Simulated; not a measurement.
# Na on the Sr site in SrO: how the atoms around it move

Na on the Sr site in SrO, a crystal with space group Fm3̄m: charge state +1, in a supercell of 54 atoms. The atoms were relaxed with r²SCAN.

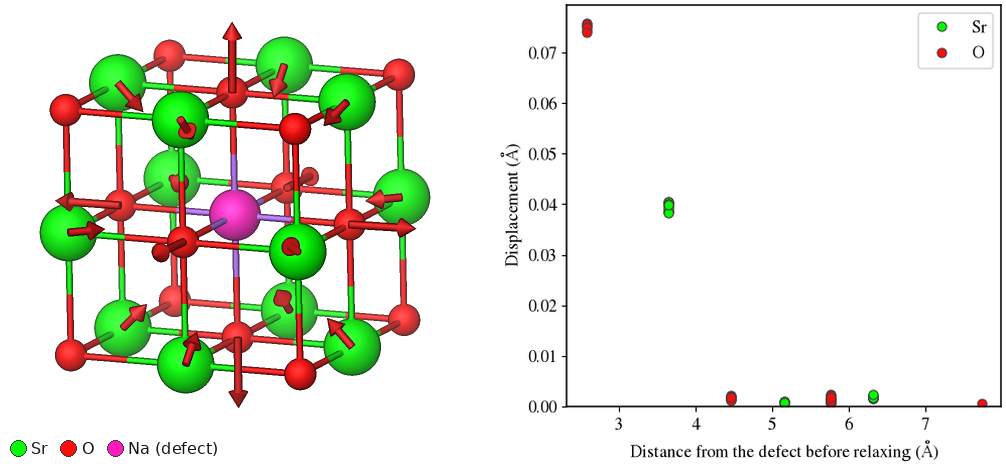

Left: the surroundings of the defect before relaxing, with arrows 20 times as long as the displacements. Right: how far each other atom moves.

The nearest neighbours of the Na atom are six O. Their distance from it grows from 2.58 to 2.66 Å on average. The largest displacement of another atom is 0.08 Å; beyond 5.5 Å, half the shortest distance between a defect and its periodic image, no atom moves by more than 0.01 Å.

Cost of the run (relaxation of atoms, r2SCAN, NaSr26O27, 54 atoms, charge +1, k-mesh 1×1×1, cutoff 500 eV): 2.8 min of wall time on 4 threads of Arm Neoverse V2, shared host.
